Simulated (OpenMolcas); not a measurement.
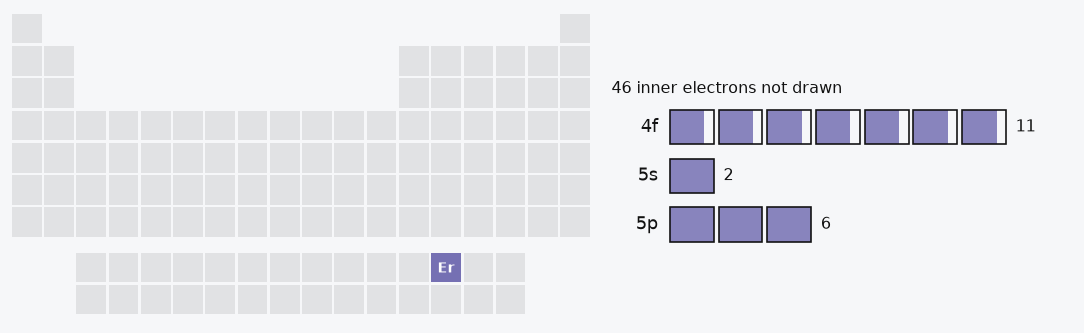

**Figure 1.** Left, the place of erbium in the periodic table; right, the outer shells of the leading configuration of the lowest level: a box for each of the 2l + 1 orbitals, shaded by the share of the shell that is filled, with the electron count at the right.

**Multiconfigurational calculation for Er³⁺ (part 1 of 2)**

- system: Er³⁺, among 6 point charges of −1 e at 2.32 Å, octahedron (Oh), whose field is part of the energies.
- method: state-averaged CASSCF, active space 11 electrons in the shell 4f, basis ANO-RCC-VDZP, DKH2 scalar Hamiltonian, spin-orbit coupling by RASSI with atomic mean-field integrals (OpenMolcas)

## Input
```
&GATEWAY
Coord
1

Er 0.0 0.0 0.0
Basis=ANO-RCC-VDZP
Group=XYZ
NoMove
AngMom=0.0 0.0 0.0
AMFI
XField
3 Angstrom 0
2.320000 0.000000 0.000000 -1.000000
0.000000 2.320000 0.000000 -1.000000
0.000000 0.000000 2.320000 -1.000000
&SEWARD
&RASSCF
FileOrb=start.orb
Symmetry=2
Spin=4
nActEl=11 0 0
Inactive=15 12
Ras2=0 7
CIRoot=35 35 1
SDav=35
CIMx=300
Iter=120 100
PrWF=0.3
OrbListing=Nothing
MaxOrb=0
>>> COPY $Project.JobIph JOB001
&RASSCF
FileOrb=start.orb
Symmetry=2
Spin=2
nActEl=11 0 0
Inactive=15 12
Ras2=0 7
CIRoot=112 112 1
SDav=112
CIMx=300
Iter=120 100
PrWF=0.3
OrbListing=Nothing
MaxOrb=0
CIOnly
>>> COPY $Project.JobIph JOB002
&RASSI
NrOfJobIphs=2 30 73
1 2 3 4 5 6 7 8 9 10 11 12 13 14 15 16 17 18 19 20 21 22 23 24 25 26 27
28 29 30
1 2 3 4 5 6 7 8 9 10 11 12 13 14 15 16 17 18 19 20 21 22 23 24 25 26 27
28 29 30 31 32 33 34 35 36 37 38 39 40 41 42 43 44 45 46 47 48 49 50 51
52 53 54 55 56 57 58 59 60 61 62 63 64 65 66 67 68 69 70 71 72 73
IphNames
JOB001
JOB002
EJob
SpinOrbit
DIPRint=1.0
SOCoupling=1000.0
Subsets=2
Property=9
'ANGMOM' 1 'ANGMOM' 2 'ANGMOM' 3 'MLTPL  1' 1 'MLTPL  1' 2 'MLTPL  1' 3
'AMFI' 1 'AMFI' 2 'AMFI' 3
SOProperty=3
'ANGMOM' 1 'ANGMOM' 2 'ANGMOM' 3
```

The file start.orb holds starting orbitals from an earlier step. A driver script formed the levels outside the program, from RASSI's spin-orbit matrix and the active-space energies, averaged over the components of each term or state.

Hardware: 1 thread of Arm Neoverse V1, 24 GiB of memory available, shared host.

Launched with:
```bash
OMP_NUM_THREADS=1 MOLCAS_MEM=2252 MOLCAS_PROJECT=a pymolcas a.inp > a.log  # once for each step of the input, in one work folder
```

## Log (extracts)
```
--- SEWARD ---
Basis set label: ER.ANO-RCC...7S6P4D2F1G.

      Electronic valence basis set:
      ------------------
      Associated Effective Charge  68.000000 au
      Associated Actual Charge     68.000000 au
      Nuclear Model: Point charge

      Shell  nPrim  nBasis  Cartesian Spherical Contaminant
         s      25       7        X
         p      22       6        X
         d      15       4                 X
         f      11       2                 X
         g       4       1                 X
                  Relativistic Douglas-Kroll-Hess integrals:
                    - DKH order of Hamiltonian: 2
                    - DKH order of Properties : 0
                  Atomic mean-field integrals
--- RASSCF ---
Wave function specifications:
      -----------------------------

      Number of closed shell electrons          54
      Number of electrons in active shells      11
      Max number of holes in RAS1 space          0
      Max nr of electrons in RAS3 space          0
      Number of inactive orbitals               27
      Number of active orbitals                  7
      Number of secondary orbitals              34
      Spin quantum number                      1.5
      State symmetry                             2
Orbital specifications:
      -----------------------

      Symmetry species                           1   2
                                                ag  au
      Frozen orbitals                            0   0
      Inactive orbitals                         15  12
      Active orbitals                            0   7
      RAS1 orbitals                              0   0
      RAS2 orbitals                              0   7
      RAS3 orbitals                              0   0
      Secondary orbitals                        21  13
      Deleted orbitals                           0   0
      Number of basis functions                 36  32
      Number of CSFs                            35
      Number of root(s) required                35
      Iter CI   SX   CI       RASSCF       Energy    max ROT     max BLB   max BLB  Level Ln srch  Step   QN
          iter iter root      energy       change     param      element    value   shift minimum  type update
 Nr of preliminary CI iterations:   1
      Total energies have been shifted. Add               -13000.00 au
        1   1    8    0   -76.81802617    0.00E+00  -6.58E-02   16  29 2  3.68E-01*  0.00   0.00    SX    NO
        2   1    8    0   -76.85035458   -3.23E-02*  7.31E-02   14  27 2 -3.66E-01*  0.00   0.00    SX    NO
        3   1    8    0   -76.82966019    2.07E-02*  7.36E-02   16  29 2  4.09E-01*  0.00   0.00    SX    NO
        4   1    8    0   -76.83601617   -6.36E-03*  7.59E-02   14  27 2 -3.81E-01*  0.00   0.00    SX    NO
        5   1    8    0   -76.81508544    2.09E-02*  4.12E-02   14  27 2  4.32E-01*  0.00   0.49    SX   YES
        6   1    7    0   -76.96945025   -1.54E-01*  2.42E-03   14  27 2 -2.27E-02*  0.00   0.94    QN   YES
        7   1    6    0   -76.96998405   -5.34E-04* -5.29E-04   14  27 2  5.24E-03*  0.00   0.85    QN   YES
        8   1    6    0   -76.97000532   -2.13E-05* -3.19E-05   16  29 2  1.59E-04*  0.00   1.02    QN   YES
        9   1    4    0   -76.97000538   -6.14E-08*  3.88E-06   12  25 2  2.20E-05   0.00   1.10    QN   YES
       10   1    3    0   -76.97000538   -6.71E-10  -2.20E-07   15  17 1  7.59E-07   0.00   1.01    QN   YES
      Convergence after 10 iterations
       11   1    3    0   -76.97000538   -4.00E-11  -2.20E-07   16  25 2  1.06E-07   0.00   1.01    QN   YES
      Natural orbitals and occupation numbers for root  1
      sym 2:   1.499915   1.795843   1.568138   1.568138   1.499915   1.568138   1.499915
      Natural orbitals and occupation numbers for root  2
      sym 2:   1.299797   1.788606   1.973706   1.221661   1.432588   1.710527   1.573116
      Natural orbitals and occupation numbers for root  3
      sym 2:   1.810577   1.556043   1.390714   1.474394   1.912560   1.644330   1.211382
::    RASSCF root number  1 Total energy: -13077.05314167
::    RASSCF root number  2 Total energy: -13077.05304294
::    RASSCF root number  3 Total energy: -13077.05304294
::    RASSCF root number  4 Total energy: -13077.05304294
::    RASSCF root number  5 Total energy: -13077.05297790
::    RASSCF root number  6 Total energy: -13077.05297790
::    RASSCF root number  7 Total energy: -13077.05297790
::    RASSCF root number  8 Total energy: -13077.05236618
::    RASSCF root number  9 Total energy: -13077.05236618
::    RASSCF root number 10 Total energy: -13077.05235448
::    RASSCF root number 11 Total energy: -13077.05235448
::    RASSCF root number 12 Total energy: -13077.05235448
::    RASSCF root number 13 Total energy: -13077.05233048
::    RASSCF root number 14 Total energy: -13076.97066354
::    RASSCF root number 15 Total energy: -13076.97016565
::    RASSCF root number 16 Total energy: -13076.97016565
::    RASSCF root number 17 Total energy: -13076.97016565
::    RASSCF root number 18 Total energy: -13076.97002838
::    RASSCF root number 19 Total energy: -13076.96962715
::    RASSCF root number 20 Total energy: -13076.96962715
::    RASSCF root number 21 Total energy: -13076.96962715
::    RASSCF root number 22 Total energy: -13076.92367494
::    RASSCF root number 23 Total energy: -13076.92316930
::    RASSCF root number 24 Total energy: -13076.92316930
::    RASSCF root number 25 Total energy: -13076.92316930
::    RASSCF root number 26 Total energy: -13076.92279475
::    RASSCF root number 27 Total energy: -13076.92279475
::    RASSCF root number 28 Total energy: -13076.92195234
::    RASSCF root number 29 Total energy: -13076.92195234
::    RASSCF root number 30 Total energy: -13076.92195234
--- RASSCF ---
Wave function specifications:
      -----------------------------

      Number of closed shell electrons          54
      Number of electrons in active shells      11
      Max number of holes in RAS1 space          0
      Max nr of electrons in RAS3 space          0
      Number of inactive orbitals               27
      Number of active orbitals                  7
      Number of secondary orbitals              34
      Spin quantum number                      0.5
      State symmetry                             2
Orbital specifications:
      -----------------------

      Symmetry species                           1   2
                                                ag  au
      Frozen orbitals                            0   0
      Inactive orbitals                         15  12
      Active orbitals                            0   7
      RAS1 orbitals                              0   0
      RAS2 orbitals                              0   7
      RAS3 orbitals                              0   0
      Secondary orbitals                        21  13
      Deleted orbitals                           0   0
      Number of basis functions                 36  32
      Number of CSFs                           112
      Number of root(s) required               112
      Iter CI   SX   CI       RASSCF       Energy    max ROT     max BLB   max BLB  Level Ln srch  Step   QN
          iter iter root      energy       change     param      element    value   shift minimum  type update
 Nr of preliminary CI iterations:   1
        1   1    0    0-13076.84510481    0.00E+00   0.00E+00   19  32 2 -1.13E-02*  0.00   0.00    SX    NO
      Natural orbitals and occupation numbers for root  1
      sym 2:   1.603965   1.527506   1.554571   1.580545   1.575086   1.600476   1.557851
      Natural orbitals and occupation numbers for root  2
      sym 2:   1.525905   1.553963   1.602270   1.597432   1.557726   1.582891   1.579813
      Natural orbitals and occupation numbers for root  3
      sym 2:   1.586927   1.556685   1.523928   1.597136   1.554839   1.586195   1.594290
::    RASSCF root number  1 Total energy: -13076.97151806
::    RASSCF root number  2 Total energy: -13076.97151806
::    RASSCF root number  3 Total energy: -13076.97151806
::    RASSCF root number  4 Total energy: -13076.97147710
::    RASSCF root number  5 Total energy: -13076.97147710
::    RASSCF root number  6 Total energy: -13076.97147710
::    RASSCF root number  7 Total energy: -13076.97141661
::    RASSCF root number  8 Total energy: -13076.97141661
::    RASSCF root number  9 Total energy: -13076.97140036
::    RASSCF root number 10 Total energy: -13076.97140036
::    RASSCF root number 11 Total energy: -13076.97140036
::    RASSCF root number 12 Total energy: -13076.94465893
::    RASSCF root number 13 Total energy: -13076.94459356
::    RASSCF root number 14 Total energy: -13076.94459356
::    RASSCF root number 15 Total energy: -13076.94459356
::    RASSCF root number 16 Total energy: -13076.94455826
::    RASSCF root number 17 Total energy: -13076.94455826
::    RASSCF root number 18 Total energy: -13076.94436850
::    RASSCF root number 19 Total energy: -13076.94436850
::    RASSCF root number 20 Total energy: -13076.94436850
::    RASSCF root number 21 Total energy: -13076.93050908
::    RASSCF root number 22 Total energy: -13076.93050908
::    RASSCF root number 23 Total energy: -13076.93050908
::    RASSCF root number 24 Total energy: -13076.93034760
::    RASSCF root number 25 Total energy: -13076.93034760
::    RASSCF root number 26 Total energy: -13076.93025665
::    RASSCF root number 27 Total energy: -13076.93025665
::    RASSCF root number 28 Total energy: -13076.93025665
::    RASSCF root number 29 Total energy: -13076.93010471
::    RASSCF root number 30 Total energy: -13076.92958900
```

(Continued in part 2.) Outcome of the run: converged.

Run time: the OpenMolcas run behind this took 27 s on one thread of Arm Neoverse V1. The machine was shared with other jobs, which can slow a run.
